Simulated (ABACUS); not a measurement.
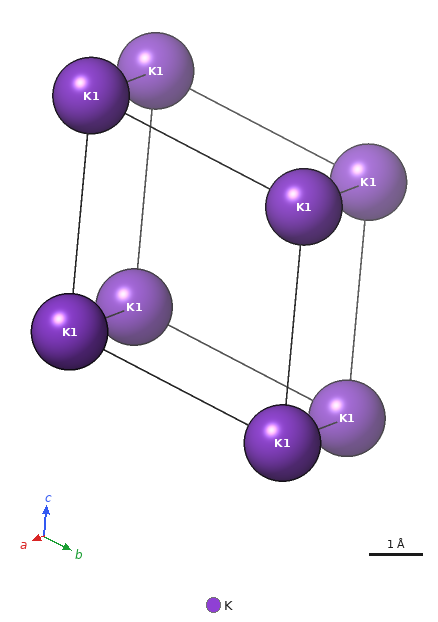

**Figure 1.** The structure as given in the input (ball-and-stick view of the cell of the calculation, seen slightly off an axis; atoms are numbered from 1 in the order of the input).

K: band-structure run

The run: band-structure run of K (Im-3m, 1 atom in the cell). Method and program: Kohn-Sham DFT of a periodic cell, LDA, PseudoDojo NC SR 0.4.1 LDA stringent, no spin polarisation (ABACUS 3.10.1).

The structure derives from a Materials Project entry. It belongs to a series of runs on one base structure; here: bands on the converged density.

Input file
```
INPUT_PARAMETERS
suffix              K
calculation         nscf
basis_type          pw
pseudo_dir          ./
symmetry            -1
dft_functional      pz
ecutwfc             73.0
pseudo_rcut         10
nspin               1
nbands              15
ks_solver           dav
smearing_method     fd
smearing_sigma      0.00367493
scf_thr             1e-08
scf_nmax            100
mixing_type         broyden
mixing_beta         0.7
init_chg            file
pw_diag_thr         1e-07
out_band            1
kpar                4
```

File STRU
```
ATOMIC_SPECIES
K 39.0983 K.upf

LATTICE_CONSTANT
1.8897261246

LATTICE_VECTORS
-2.6975585150 2.6975585150 2.6975585150
2.6975585150 -2.6975585150 2.6975585150
2.6975585150 2.6975585150 -2.6975585150

ATOMIC_POSITIONS
Direct

K
0.0
1
0.0000000000 0.0000000000 0.0000000000 1 1 1
```

File KPT
```
K_POINTS
8
Line
0.00000000 0.00000000 0.00000000 10 // G
0.50000000 -0.50000000 0.50000000 10 // H
0.00000000 0.00000000 0.50000000 10 // N
0.00000000 0.00000000 0.00000000 10 // G
0.25000000 0.25000000 0.25000000 10 // P
0.50000000 -0.50000000 0.50000000 1 // H
0.25000000 0.25000000 0.25000000 10 // P
0.00000000 0.00000000 0.50000000 1 // N
```

Launched with:
```bash
OMP_NUM_THREADS=1 mpirun -np 4 abacus > log
```

What the program printed
```
ABACUS v3.10.1

               Atomic-orbital Based Ab-initio Computation at UStc

 ------------------------------------------------------------------------------------

 READING GENERAL INFORMATION
                           global_out_dir = OUT.K/
                           global_in_card = INPUT
                               pseudo_dir = ./
                              orbital_dir =
                                    DSIZE = 4
                                    GSIZE = 1

 READING UNITCELL INFORMATION
                                    ntype = 1
                  lattice constant (Bohr) = 1.88973
              lattice constant (Angstrom) = 1

 READING ATOM TYPE 1
                               atom label = K
                      L=0, number of zeta = 1
                      L=1, number of zeta = 1
                      L=2, number of zeta = 1
             number of atom for this type = 1

                        TOTAL ATOM NUMBER = 1
DIRECT COORDINATES
    atom                   x                   y                   z     mag                  vx                  vy                  vz
taud_K1            0.0000000000        0.0000000000        0.0000000000  0.0000        0.0000000000        0.0000000000        0.0000000000

                          Volume (Bohr^3) = 529.87
                             Volume (A^3) = 78.5185

 Lattice vectors: (Cartesian coordinate: in unit of a_0)
             -2.69756            +2.69756            +2.69756
             +2.69756            -2.69756            +2.69756
             +2.69756            +2.69756            -2.69756
 Reciprocal vectors: (Cartesian coordinate: in unit of 2 pi/a_0)
                   +0           +0.185353           +0.185353
            +0.185353                  +0           +0.185353
            +0.185353           +0.185353                  +0
 The esolver type has been set to : ksdft_pw

                PAO radial cut off (Bohr) = 10

 Read in pseudopotential file is K.upf
                     pseudopotential type = NC
          exchange-correlation functional = SLAPWNOGXNOGC
                 nonlocal core correction = 1
                        valence electrons = 9
                                     lmax = 2
                           number of zeta = 3
                     number of projectors = 6
                           L of projector = 0
                           L of projector = 0
                           L of projector = 1
                           L of projector = 1
                           L of projector = 2
                           L of projector = 2
 XC functional updated to : pz
          exchange-correlation functional = PZ
     initial pseudo atomic orbital number = 5

 SETUP THE ELECTRONS NUMBER
             electron number of element K = 9
       total electron number of element K = 9
            AUTOSET number of electrons:  = 9
                           occupied bands = 5
                                   NBANDS = 15
                                   NLOCAL = 9

%%%%%%%%%%%%%%%%%%%%%%%%%%%%%%%%%%%%%%%%%%%%%%%%%%%%%%%%%%%%%%%%%%%%%%%%%%%%%%%%%%%%%%%%%%%%%%%%%%%%%%%%%%
 Warning: the number of valence electrons in pseudopotential > 1 for K: [Ar] 4s1
 Pseudopotentials with additional electrons can yield (more) accurate outcomes, but may be less efficient.
 If you're confident that your chosen pseudopotential is appropriate, you can safely ignore this warning.
%%%%%%%%%%%%%%%%%%%%%%%%%%%%%%%%%%%%%%%%%%%%%%%%%%%%%%%%%%%%%%%%%%%%%%%%%%%%%%%%%%%%%%%%%%%%%%%%%%%%%%%%%%

 SETUP THE PLANE WAVE BASIS
 energy cutoff for charge/potential (unit:Ry) = 292
            fft grid for charge/potential = [ 50, 50, 50 ]
                        fft grid division = [ 1, 1, 1 ]
        big fft grid for charge/potential = [ 50, 50, 50 ]
                                     nbxx = 125000
                                     nrxx = 125000

 SETUP PLANE WAVES FOR CHARGE/POTENTIAL
                    number of plane waves = 44411
                         number of sticks = 1693

 PARALLEL PW FOR CHARGE/POTENTIAL
     PROC   COLUMNS(POT)             PW
        1           1693          44411
 --------------- sum -------------------
        1           1693          44411
                            number of |g| = 354
                                  max |g| = 26.3851
                                  min |g| = 0

----------- Double Check Mixing Parameters Begin ------------
mixing_type: broyden
mixing_beta: 0.7
mixing_gg0: 1
mixing_gg0_min: 0.1
mixing_ndim: 8
----------- Double Check Mixing Parameters End ------------

 SETUP K-POINTS
                                    nspin = 1
                                   nkstot = 62
K-POINTS DIRECT COORDINATES
 KPOINTS    DIRECT_X    DIRECT_Y    DIRECT_Z  WEIGHT
       1  0.00000000  0.00000000  0.00000000  1.0000
       2  0.05000000 -0.05000000  0.05000000  1.0000
       3  0.10000000 -0.10000000  0.10000000  1.0000
       4  0.15000000 -0.15000000  0.15000000  1.0000
       5  0.20000000 -0.20000000  0.20000000  1.0000
       6  0.25000000 -0.25000000  0.25000000  1.0000
       7  0.30000000 -0.30000000  0.30000000  1.0000
       8  0.35000000 -0.35000000  0.35000000  1.0000
       9  0.40000000 -0.40000000  0.40000000  1.0000
      10  0.45000000 -0.45000000  0.45000000  1.0000
      11  0.50000000 -0.50000000  0.50000000  1.0000
      12  0.45000000 -0.45000000  0.50000000  1.0000
      13  0.40000000 -0.40000000  0.50000000  1.0000
      14  0.35000000 -0.35000000  0.50000000  1.0000
      15  0.30000000 -0.30000000  0.50000000  1.0000
      16  0.25000000 -0.25000000  0.50000000  1.0000
      17  0.20000000 -0.20000000  0.50000000  1.0000
      18  0.15000000 -0.15000000  0.50000000  1.0000
      19  0.10000000 -0.10000000  0.50000000  1.0000
      20  0.05000000 -0.05000000  0.50000000  1.0000
      21  0.00000000  0.00000000  0.50000000  1.0000
      22  0.00000000  0.00000000  0.45000000  1.0000
      23  0.00000000  0.00000000  0.40000000  1.0000
      24  0.00000000  0.00000000  0.35000000  1.0000
      25  0.00000000  0.00000000  0.30000000  1.0000
      26  0.00000000  0.00000000  0.25000000  1.0000
      27  0.00000000  0.00000000  0.20000000  1.0000
      28  0.00000000  0.00000000  0.15000000  1.0000
      29  0.00000000  0.00000000  0.10000000  1.0000
      30  0.00000000  0.00000000  0.05000000  1.0000
[... 32 further k points ...]

           k-point number in this process = 16
       minimum distributed K point number = 15

[... K-POINTS CARTESIAN COORDINATES: 16 rows ...]

[... K-POINTS DIRECT COORDINATES: 16 rows ...]

 SETUP PLANE WAVES FOR WAVE FUNCTIONS
     energy cutoff for wavefunc (unit:Ry) = 73
              fft grid for wave functions = [ 50, 50, 50 ]
                    number of plane waves = 6819
                         number of sticks = 483

 PARALLEL PW FOR WAVE FUNCTIONS
     PROC   COLUMNS(POT)             PW
        1            483           6819
 --------------- sum -------------------
        1            483           6819

 SETUP NONLOCAL PSEUDOPOTENTIALS IN PLANE WAVE BASIS
 K non-local projectors:
 projector 1 L=0
 projector 2 L=0
 projector 3 L=1
 projector 4 L=1
 projector 5 L=2
 projector 6 L=2
      TOTAL NUMBER OF NONLOCAL PROJECTORS = 18

 Init Non-Local PseudoPotential table :
 Init Non-Local-Pseudopotential done.

                                     npwx = 5614

 Make real space PAO into reciprocal space.
       max mesh points in Pseudopotential = 1001
     dq(describe PAO in reciprocal space) = 0.01
                                    max q = 1030

 number of pseudo atomic orbitals for K is 3
WARNING: norm of atomic wavefunction # 3 of atomic type K is 0.991931, renormalized

 -------------------------------------------
 NONSELF-CONSISTENT
 -------------------------------------------
                                 init_chg = file
 try to read charge from file
 Read in the charge density: OUT.K//K-CHARGE-DENSITY.restart

 PW ALGORITHM --------------- ION=   1  ELEC=   1--------------------------------

 k(1/62) Iter steps (avg)=13 threshold=1e-07

 k(2/62) Iter steps (avg)=13 threshold=1e-07

 k(3/62) Iter steps (avg)=15 threshold=1e-07

 k(4/62) Iter steps (avg)=21 threshold=1e-07

 k(5/62) Iter steps (avg)=15 threshold=1e-07
 k(6/62) Iter steps (avg)=13 threshold=1e-07

 k(7/62) Iter steps (avg)=14 threshold=1e-07

 k(8/62) Iter steps (avg)=13 threshold=1e-07
 k(9/62) Iter steps (avg)=14 threshold=1e-07

 k(10/62) Iter steps (avg)=13 threshold=1e-07
 k(11/62) Iter steps (avg)=14 threshold=1e-07
 k(12/62) Iter steps (avg)=13 threshold=1e-07
 k(13/62) Iter steps (avg)=14 threshold=1e-07
 k(14/62) Iter steps (avg)=14 threshold=1e-07
 k(15/62) Iter steps (avg)=14 threshold=1e-07
 k(16/62) Iter steps (avg)=13 threshold=1e-07
[... levels at 16 k points of this process ...]

 Density error is 0.00000000000
                          Error Threshold = 1.00000000000e-07
----------------------------------------------------------
     Energy           Rydberg                 eV
----------------------------------------------------------
 E_KohnSham     -59.8419210261       -814.1911052210
 E_KS(sigma->0) -59.8415840683       -814.1865206754
 E_Harris       -59.8419210261       -814.1911052210
 E_band         -10.7316966909       -146.0122242045
 E_one_elec     -38.0873915560       -518.2055471193
 E_Hartree      19.4729168792        264.9426262369
 E_xc           -12.3136365234       -167.5356198194
 E_Ewald        -28.9131359103       -393.3833954279
 E_entropy(-TS) -0.0006739155        -0.0091690913
 E_descf        0.0000000000         0.0000000000
 E_exx          0.0000000000         0.0000000000
 E_Fermi        0.1379753003         1.8772502680
----------------------------------------------------------

 charge density convergence is achieved
 final etot is -814.19110522 eV
 EFERMI = 1.8772502680 eV

 STATE ENERGY(eV) AND OCCUPATIONS    NSPIN == 1
 1/16 kpoint (Cartesian) = 0.0000 0.0000 0.0000 (5481 pws)
       1       -30.5592      0.0322581
       2       -14.2029      0.0322581
       3       -14.2029      0.0322581
       4       -14.2029      0.0322581
       5      -0.725642      0.0322581
       6        5.43982    3.66912e-33
       7        5.43982    3.66912e-33
       8        5.43982    3.66911e-33
       9        6.32274    7.86273e-41
      10        6.32274    7.86272e-41
      11        9.12902    3.31559e-65
      12        9.12902    3.31559e-65
      13        9.12902    3.31556e-65
      14        10.6379    2.59920e-78
      15        10.6379    2.59919e-78

 2/16 kpoint (Cartesian) = 0.0000 0.018535 0.0000 (5509 pws)
       1       -30.5590      0.0322581
       2       -14.2047      0.0322581
       3       -14.2038      0.0322581
       4       -14.2038      0.0322581
       5      -0.666277      0.0322581
       6        5.37589    1.31785e-32
       7        5.37589    1.31785e-32
       8        5.47483    1.82157e-33
       9        6.13663    3.25159e-39
      10        6.36945    3.08941e-41
      11        9.26634    2.12737e-66
      12        9.27250    1.88071e-66
      13        9.27250    1.88071e-66
      14        10.0777    1.90548e-73
      15        10.5256    2.45707e-77

 3/16 kpoint (Cartesian) = 0.0000 0.037071 0.0000 (5554 pws)
       1       -30.5586      0.0322581
       2       -14.2096      0.0322581
       3       -14.2066      0.0322581
       4       -14.2066      0.0322581
       5      -0.489803      0.0322581
       6        5.21669    3.18154e-31
       7        5.21669    3.18154e-31
       8        5.57857    2.28771e-34
       9        5.69649    2.16339e-35
      10        6.50099    2.22511e-42
      11        9.11224    4.63787e-65
      12        9.55261    6.93900e-69
      13        9.64733    1.04358e-69
      14        9.64734    1.04353e-69
      15        10.2488    6.22769e-75

 4/16 kpoint (Cartesian) = 0.0000 0.055606 0.0000 (5558 pws)
       1       -30.5579      0.0322581
       2       -14.2167      0.0322581
       3       -14.2109      0.0322581
       4       -14.2109      0.0322581
       5      -0.201018      0.0322581
       6        5.02504    1.46988e-29
       7        5.02504    1.46988e-29
       8        5.17172    7.82021e-31
       9        5.74693    7.88969e-36
      10        6.67489    6.86846e-44
      11        8.17463    6.46111e-57
      12        9.71050    2.95042e-70
      13        9.71050    2.95042e-70
      14        9.82837    2.79287e-71
      15        10.3555    7.37537e-76

 5/16 kpoint (Cartesian) = 0.0000 0.074141 0.0000 (5570 pws)
       1       -30.5571      0.0322581
       2       -14.2244      0.0322581
       3       -14.2164      0.0322581
       4       -14.2164      0.0322581
       5       0.192126      0.0322581
       6        4.65450    2.43083e-26
       7        4.84994    4.87682e-28
       8        4.84994    4.87682e-28
       9        5.97237    8.68746e-38
      10        6.66450    8.45493e-44
      11        7.55595    1.52787e-51
      12        9.27218    1.89260e-66
      13        9.27218    1.89259e-66
      14        10.0495    3.35450e-73
      15        11.0334    9.54123e-82

 6/16 kpoint (Cartesian) = 0.0000 0.092676 0.0000 (5566 pws)
       1       -30.5562      0.0322581
       2       -14.2315      0.0322581
       3       -14.2226      0.0322581
       4       -14.2226      0.0322581
       5       0.678065      0.0322581
       6        4.18717    2.78545e-22
       7        4.71772    6.86468e-27
       8        4.71772    6.86468e-27
       9        6.12662    3.97263e-39
      10        6.24278    3.89175e-40
      11        7.58232    9.01617e-52
      12        8.79944    2.41691e-62
      13        8.79944    2.41691e-62
      14        10.2253    9.96477e-75
      15        11.8095    1.72979e-88

[... levels at 10 further k points ...]

 --------------------------------------------
 !FINAL_ETOT_IS -814.1911052210243 eV
 --------------------------------------------

 Output bands in file: OUT.K/BANDS_1.dat
```

Standard output
```
ABACUS v3.10.1

               Atomic-orbital Based Ab-initio Computation at UStc

 dft_functional readin is: pz
 dft_functional in pseudopot file is: SLAPWNOGXNOGC
 Please make sure this is what you need

%%%%%%%%%%%%%%%%%%%%%%%%%%%%%%%%%%%%%%%%%%%%%%%%%%%%%%%%%%%%%%%%%%%%%%%%%%%%%%%%%%%%%%%%%%%%%%%%%%%%%%%%%
 Warning: the number of valence electrons in pseudopotential > 1 for K: [Ar] 4s1
 Pseudopotentials with additional electrons can yield (more) accurate outcomes, but may be less efficient.
 If you're confident that your chosen pseudopotential is appropriate, you can safely ignore this warning.
%%%%%%%%%%%%%%%%%%%%%%%%%%%%%%%%%%%%%%%%%%%%%%%%%%%%%%%%%%%%%%%%%%%%%%%%%%%%%%%%%%%%%%%%%%%%%%%%%%%%%%%%%

 UNIFORM GRID DIM        : 50 * 50 * 50
 UNIFORM GRID DIM(BIG)   : 50 * 50 * 50
 ---------------------------------------------------------
 ---------------------------------------------------------
 SPIN    KPOINTS         PROCESSORS  THREADS
 1       62              4           4
 ---------------------------------------------------------
 Use plane wave basis
 ---------------------------------------------------------
 ELEMENT NATOM       XC
 K       1
 ---------------------------------------------------------
 Initial plane wave basis and FFT box
 ---------------------------------------------------------
 -------------------------------------------
 NONSELF-CONSISTENT :
 -------------------------------------------
 START CHARGE      : file
 ITER       ETOT/eV          EDIFF/eV         DRHO     TIME/s
 DA1     -8.14191105e+02   0.00000000e+00   0.0000e+00   6.10
```

Summary

```csv
quantity,value
outcome,converged
space group (tolerance 0.01 Å),Im-3m (229)
electrons treated,9
Fermi energy of the self-consistent step,1.366 eV
hardware,"4 threads of AMD EPYC (Zen 4), 16 GiB of memory available, shared host"
wall time,6.7 s (CPU time 26 s)
peak memory,0.44 GiB
```
